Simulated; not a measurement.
**Ti₄Al₁₂H: single-point calculation**

The run: single-point calculation of Ti₄Al₁₂H (defect cell, 17 atoms in the cell). Method and program: DFT, PBE, plane waves, norm-conserving potentials, Ueff = 5 eV on Ti d, no spin polarisation.

The structure derives from a Materials Project entry. Figures and captions count atoms from 1; the log counts them from 0 in places.

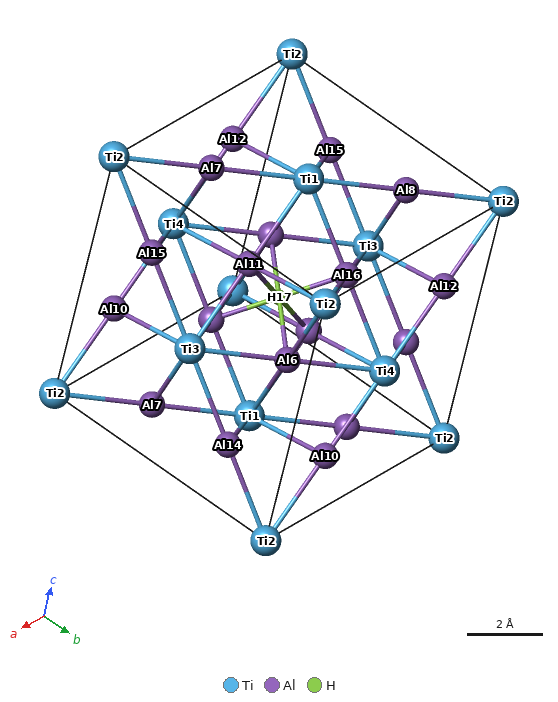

Fig. 1: The structure as given in the input (ball-and-stick view of the cell of the calculation, seen at an oblique angle; atoms are numbered from 1 in the order of the input). An atom can appear more than once, as a periodic image.

## Input
```yaml
crystal:
  lattice:
    - [-3.9797267063, 3.9797267063, 3.9797267063]
    - [3.9797267063, -3.9797267063, 3.9797267063]
    - [3.9797267063, 3.9797267063, -3.9797267063]
  atoms:
    - { symbol: Ti, position: [0.4997703947, 0.5005750525, 6.97583e-05] }
    - { symbol: Ti, position: [-0.0002139085, 0.0005906633, 8.85028e-05] }
    - { symbol: Ti, position: [-0.0002805394, 0.5005743936, 0.5000727486] }
    - { symbol: Ti, position: [0.4997709114, 0.0006449535, 0.5000726637] }
    - { symbol: Al, position: [0.2494248899, 0.2502832758, 0.5000780239] }
    - { symbol: Al, position: [0.7500590597, 0.7509218968, 0.5000783905] }
    - { symbol: Al, position: [0.7497719323, 0.2505874557, 7.42136e-05] }
    - { symbol: Al, position: [0.2497731367, 0.7505884892, 7.27487e-05] }
    - { symbol: Al, position: [0.2494863564, 0.5006201621, 0.2498129445] }
    - { symbol: Al, position: [0.7497509561, 0.0005815394, 0.250055344] }
    - { symbol: Al, position: [0.750092609, 0.5006112283, 0.7504146381] }
    - { symbol: Al, position: [0.2497559997, 0.0005831391, 0.7500631695] }
    - { symbol: Al, position: [0.4997559851, 0.2502728331, 0.2497398999] }
    - { symbol: Al, position: [-0.0002336764, 0.7505970677, 0.2500876872] }
    - { symbol: Al, position: [-0.0002308332, 0.2506015795, 0.7500935863] }
    - { symbol: Al, position: [0.4997516886, 0.7508713705, 0.750328824] }
    - { symbol: H, position: [0.4997068592, 0.5007281785, 0.5000968943] }
  symmetry: { detect: false }
basis:
  xc_grid: 2
kpoints:
  mp_grid: { grid: [4, 4, 4], shift: [0.5, 0.5, 0.5] }
hamiltonian:
  xc: pbe
  hubbard: { sites: [{ species: Ti, l: d, u_eff: 5.0 }], double_counting: fll }
  pseudopotentials: { kind: nc }
scf:
  occupations: { method: gaussian, width: 0.1 }
output:
  forces: true
  eigenvalues: true
```

Hardware: 4 threads of AMD EPYC (Zen 5), 32 GiB of memory available, shared host.

Launch command:
```bash
dft run input.yaml --threads 4 --pin off --max-ram 10240MiB --backend cpu --events-out ev --progress --plain --runs-dir out
```

## What the program printed
```
Engine: dft, x86_64-unknown-linux-gnu
Pseudopotentials: kind: nc
Pseudopotential: Ti, nc, valence charge 12, recommended cutoff 1155 eV (normal), Ti.nc.paw
Pseudopotential: Al, nc, valence charge 3, recommended cutoff 544.227725 eV (normal), Al.nc.paw
Pseudopotential: H, nc, valence charge 1, recommended cutoff 979.609905 eV (normal), H.nc.paw
Functional definition: PBE
  parameter kappa = 0.804
  parameter beta = 0.06672455060314922
  exchange = pbe_x(kappa = kappa, mu = beta*pi^2/3)
  correlation = pbe_c(beta = beta)
Crystal: 17 atoms, lattice volume = 252.127 Å³
Basis set: ecut = 1155 eV, 22543 PW (Γ), exchange–correlation on 160×160×160 points (8 copies of the dense FFT grid, shifted against one another)
Bands: 60, of which v1, the nominal top of the filled ones, is band 43 counted from 1 (42 counted from 0)
Symmetry: 1 space group operations
k-points: 32 of 64 (time reversal used)
Non-local potential: Ti, projectors of the file, l = 0: 2, l = 1: 2, l = 2: 2
Non-local potential: Al, projectors of the file, l = 0: 2, l = 1: 2, l = 2: 2
Non-local potential: H, projectors of the file, l = 0: 2, l = 1: 1
Initial density: superposition of atomic densities (chi_scale 0.1, normalization cell, long waves of neutral atoms under a Hubbard term (reshape's long-wave potential 0.03 eV rms, cloud 1.91 Å wide))
Initial wavefunctions: pseudopotential atomic-orbital guess
Functional: x = pbe(κ = 0.804, μ = 0.2195149727645171), c = pbe(β = 0.06672455060314922)
SCF iter   1: F=—  HF=-8482.085417 eV  |F-HF|=—  |Δ(HF+E_count)|=         —  Δρ=6.49e-2  dr2=1.43e1  ethr=3.10e-3  ⟨swp⟩=11.6  Hψ=11621  notcnv=0
preconditioner: auto → Kerker (q_TF=auto, 2.276 Å⁻¹)  [metal: Δε(μ)=0.102 eV  Ē_g=6.039 eV  σ=0.100 eV  W_gap=0.48  n_scr=54 (ndim 8)  ℏωp=17.0 eV  f_vac=0.000  D(μ)=12.35/eV (n_scr^D=134)]
SCF iter   2: F=—  HF=-8480.403347 eV  |F-HF|=—  |Δ(HF+E_count)|=    1.68e0  Δρ=3.88e-2  dr2=3.56e0  ethr=3.10e-3  ⟨swp⟩=5.5  Hψ=5239  notcnv=0  defer=258
preconditioner: auto → Resta (q_TF=auto, 2.276 Å⁻¹)  ε∞=10.8  [insulator: Δε(μ)=0.235 eV  Ē_g=5.425 eV  σ=0.100 eV  W_gap=0.57  n_scr=54 (ndim 8)  ℏωp=17.0 eV  f_vac=0.000  D(μ)=10.94/eV (n_scr^D=86)  ε∞_Penn≈10.8]
SCF iter   3: F=—  HF=-8480.838195 eV  |F-HF|=—  |Δ(HF+E_count)|=   4.35e-1  Δρ=2.10e-2  dr2=7.07e-1  ethr=3.10e-3  ⟨swp⟩=4.6  Hψ=3158  notcnv=0  defer=256
SCF iter   4: F=—  HF=-8481.369081 eV  |F-HF|=—  |Δ(HF+E_count)|=   5.31e-1  Δρ=1.05e-2  dr2=1.48e-1  ethr=8.32e-4  ⟨swp⟩=4.6  Hψ=4271  notcnv=0  defer=296
SCF iter   5: F=—  HF=-8481.495497 eV  |F-HF|=—  |Δ(HF+E_count)|=   1.26e-1  Δρ=3.95e-3  dr2=5.28e-2  ethr=1.74e-4  ⟨swp⟩=5.0  Hψ=3982  notcnv=0  defer=300
SCF iter   6: F=—  HF=-8481.490615 eV  |F-HF|=—  |Δ(HF+E_count)|=   4.88e-3  Δρ=1.32e-3  dr2=6.71e-3  ethr=6.21e-5  ⟨swp⟩=2.2  Hψ=2364  notcnv=0  defer=300
SCF iter   7: F=—  HF=-8481.490380 eV  |F-HF|=—  |Δ(HF+E_count)|=   2.35e-4  Δρ=6.04e-4  dr2=1.01e-3  ethr=7.89e-6  ⟨swp⟩=3.0  Hψ=2478  notcnv=0  defer=300
SCF iter   8: F=—  HF=-8481.490630 eV  |F-HF|=—  |Δ(HF+E_count)|=   2.50e-4  Δρ=2.76e-4  dr2=8.02e-5  ethr=1.19e-6  ⟨swp⟩=2.7  Hψ=2437  notcnv=0  defer=300
SCF iter   9: F=—  HF=-8481.491169 eV  |F-HF|=—  |Δ(HF+E_count)|=   5.39e-4  Δρ=1.63e-4  dr2=6.13e-5  ethr=9.44e-8  ⟨swp⟩=4.2  Hψ=3920  notcnv=0  defer=297
SCF iter  10: F=—  HF=-8481.491188 eV  |F-HF|=—  |Δ(HF+E_count)|=   1.93e-5  Δρ=1.59e-4  dr2=1.08e-4  ethr=7.22e-8  ⟨swp⟩=3.3  Hψ=3546  notcnv=0  defer=297
SCF iter  11: F=—  HF=-8481.491182 eV  |F-HF|=—  |Δ(HF+E_count)|=   6.01e-6  Δρ=2.77e-5  dr2=1.76e-6  ethr=7.22e-8  ⟨swp⟩=2.5  Hψ=2322  notcnv=0  defer=297
SCF iter  12: F=—  HF=-8481.491183 eV  |F-HF|=—  |Δ(HF+E_count)|=   9.71e-7  Δρ=1.15e-5  dr2=3.47e-7  ethr=2.07e-9  ⟨swp⟩=3.7  Hψ=3265  notcnv=0  defer=297
SCF iter  13: F=-8481.491183 eV  HF=-8481.491183 eV  |F-HF|=3.73e-8  |Δ(HF+E_count)|=   2.81e-8  Δρ=5.07e-6  dr2=6.11e-8  ethr=1.18e-10  ⟨swp⟩=22.3  Hψ=14747  notcnv=0
SCF 1 converged in 13 iterations: F = -8481.491183 eV  dr2 = 6.11e-8
```

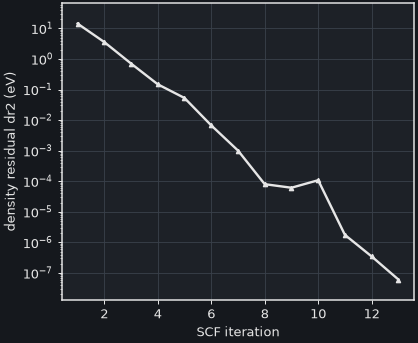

Fig. 2: Convergence of the self-consistent field: density residual dr2 against the SCF iteration. The residual falls almost steadily, with no more than small rises.

```
SCF converged after 13 iterations
Free energy (F): -8481.491183 eV
Harris-Foulkes:  -8481.491183 eV  (|F-HF|=3.73e-8)
Internal energy: -8481.466284 eV  (E = F + TS)
E sigma→0 (E₀):  -8481.478734 eV
Entropy (-TS):   -0.024899 eV (-1.465 meV/atom)
Fermi energy:    10.472568 eV
--- Per-component energies (eV) ---
  E_band       = -608.726593
  E_kinetic    = 2914.792247
  E_local      = -6373.764020  (includes V_loc(G=0)·N_el)
  E_nonlocal   = 169.967999
  E_hartree    = 2060.127546
  E_xc         = -2581.238209
  E_vxc        = -1447.625248  (∫ρ·V_xc dr)
  E_hubbard    = 19.174729  (on-site DFT+U / exact-exchange correction)
  E_vhub       = 7.632095  (the Hubbard potential's part of the band-sum identity)
  E_ewald      = -4690.526577
  E_smearing   = -0.024899  (= −TS)
  E_closure    = 0.000000  (closes the sum)
  Σ components = -8481.491183   (vs F -8481.491183, Δ=0.00e0)
--- Forces (eV/Å), atoms counted from 1 ---
  atom   1  Ti     0.00141859    -0.00103258     0.00032892
  atom   2  Ti     0.00091598    -0.00153681    -0.00001703
  atom   3  Ti    -0.00003598     0.00026722     0.00179590
  atom   4  Ti    -0.00055428     0.00078745    -0.00149957
  atom   5  Al    -0.00057539     0.00038103    -0.14818760
  atom   6  Al    -0.00054120     0.00055075     0.14913173
  atom   7  Al    -0.00009808     0.00003506    -0.00009694
  atom   8  Al     0.00006168     0.00001100    -0.00008687
  atom   9  Al    -0.00078216    -0.15045791    -0.00027031
  atom  10  Al     0.00002846     0.00019835     0.00000689
  atom  11  Al    -0.00039585     0.14776051    -0.00009710
  atom  12  Al    -0.00002722     0.00025406    -0.00002358
  atom  13  Al    -0.14768125     0.00030509    -0.00020243
  atom  14  Al    -0.00028156     0.00002632     0.00007534
  atom  15  Al    -0.00023600    -0.00002704    -0.00008613
  atom  16  Al     0.15101310     0.00070336    -0.00017479
  atom  17  H     -0.00222896     0.00177407    -0.00059647
  max |Σ_I F_I| component: 1.31e-7 eV/Å
--- Band table (eV; the first three rows and the last of 32) ---
  k-point 0: bands = ["-47.2443", "-47.2433", "-47.2433", "-47.2433", "-23.5519", "-23.5517", "-23.5514", "-23.5453", "-23.5449", "-23.5448", "-23.5392", "-23.5390", "-23.4903", "-23.4900", "-23.4898", "-23.4814", "-0.5609", "1.1141", "2.2492", "2.2493", "3.9993", "4.4896", "4.4897", "4.5850", "4.6237", "4.6239", "6.5233", "6.5233", "6.5988", "6.8484", "6.9221", "6.9222", "7.7646", "8.0927", "8.0929", "8.8875", "8.8878", "9.0201", "9.0341", "9.6363", "9.6367", "10.3361", "10.3365", "10.5883", "10.5888", "10.7396", "11.7201", "11.7417", "11.7418", "11.9452", "12.4616", "12.4752", "12.4754", "12.5149", "12.6084", "12.6087", "13.2690", "13.2702", "13.2704", "13.8281"]
  k-point 1: bands = ["-47.2438", "-47.2438", "-47.2433", "-47.2433", "-23.5502", "-23.5500", "-23.5466", "-23.5461", "-23.5455", "-23.5449", "-23.5420", "-23.5418", "-23.4907", "-23.4903", "-23.4859", "-23.4856", "-0.2415", "0.9172", "1.5710", "2.0021", "4.0122", "4.3778", "4.9779", "5.2322", "5.3412", "5.4143", "5.9107", "6.0408", "6.0902", "6.4977", "7.0947", "7.3379", "7.8998", "7.9705", "8.2897", "8.3684", "8.6880", "8.7444", "9.0636", "9.3057", "9.4567", "10.0793", "10.5872", "10.7976", "11.5297", "11.6213", "11.6854", "11.7710", "11.8186", "11.8249", "11.9761", "12.1809", "12.4797", "12.4926", "12.5529", "12.5700", "12.9039", "13.0299", "13.3036", "13.4012"]
  k-point 2: bands = ["-47.2443", "-47.2433", "-47.2433", "-47.2433", "-23.5518", "-23.5516", "-23.5515", "-23.5452", "-23.5450", "-23.5449", "-23.5392", "-23.5390", "-23.4902", "-23.4900", "-23.4899", "-23.4814", "-0.5609", "1.1141", "2.2493", "2.2494", "3.9993", "4.4896", "4.4896", "4.5850", "4.6237", "4.6238", "6.5232", "6.5233", "6.5988", "6.8484", "6.9221", "6.9222", "7.7645", "8.0926", "8.0927", "8.8876", "8.8880", "9.0203", "9.0342", "9.6365", "9.6370", "10.3363", "10.3366", "10.5884", "10.5889", "10.7391", "11.7200", "11.7417", "11.7417", "11.9451", "12.4615", "12.4750", "12.4753", "12.5151", "12.6084", "12.6085", "13.2691", "13.2703", "13.2705", "13.8280"]
  k-point 31: bands = ["-47.2443", "-47.2433", "-47.2433", "-47.2433", "-23.5518", "-23.5517", "-23.5515", "-23.5452", "-23.5449", "-23.5448", "-23.5392", "-23.5390", "-23.4902", "-23.4900", "-23.4899", "-23.4814", "-0.5609", "1.1141", "2.2492", "2.2494", "3.9993", "4.4896", "4.4897", "4.5850", "4.6237", "4.6239", "6.5233", "6.5233", "6.5988", "6.8484", "6.9221", "6.9222", "7.7645", "8.0927", "8.0928", "8.8875", "8.8879", "9.0202", "9.0342", "9.6364", "9.6368", "10.3362", "10.3366", "10.5883", "10.5889", "10.7394", "11.7201", "11.7417", "11.7418", "11.9451", "12.4616", "12.4751", "12.4753", "12.5150", "12.6084", "12.6087", "13.2691", "13.2703", "13.2704", "13.8280"]
Occupation matrices written to [file]
```

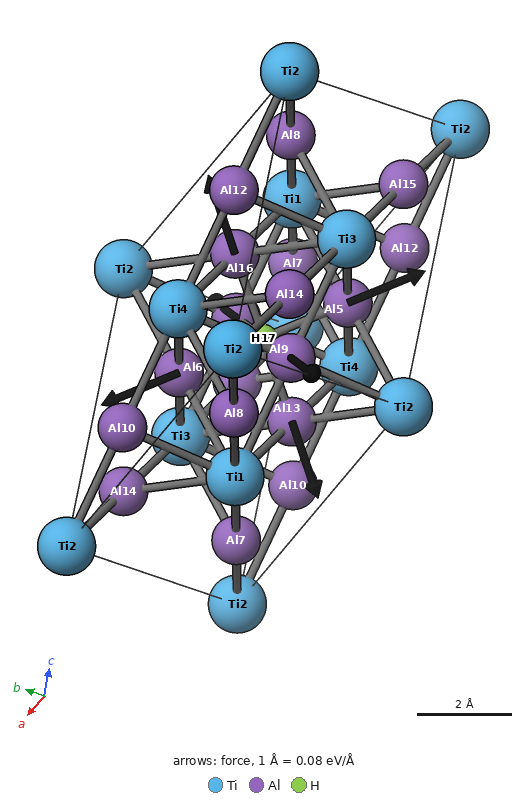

Fig. 3: Forces on the atoms as black arrows (ball-and-stick view of the cell of the calculation, seen at an oblique angle; atoms are numbered from 1 in the order of the input); the smallest are left out. The largest act on Al5, Al6, Al9, Al11, Al13, Al16 (0.15 eV/Å). The geometry is not a stationary point of this energy.

## Key numbers

| quantity | value |
| --- | --- |
| outcome | converged |
| electrons treated | 85 |
| free energy | −8481.4912 eV |
| Fermi energy | 10.473 eV |
| gap on the k-point mesh | none (metallic) |
| largest force (length of the vector) | 0.151 eV/Å |
| wall time | 26 s (CPU time 1.7 min) |
| peak memory | 3.4 GiB |

## Notes

Settings chosen away from the usual ones: crystal.symmetry set to {"detect": false}; hamiltonian.hubbard set to {"sites": [{"species": "Ti", "l": "d", "u_eff": 5.0}], "double_counting": "fll"}; hamiltonian.pseudopotentials set to {"kind": "nc"}; basis.ecutwfc removed.
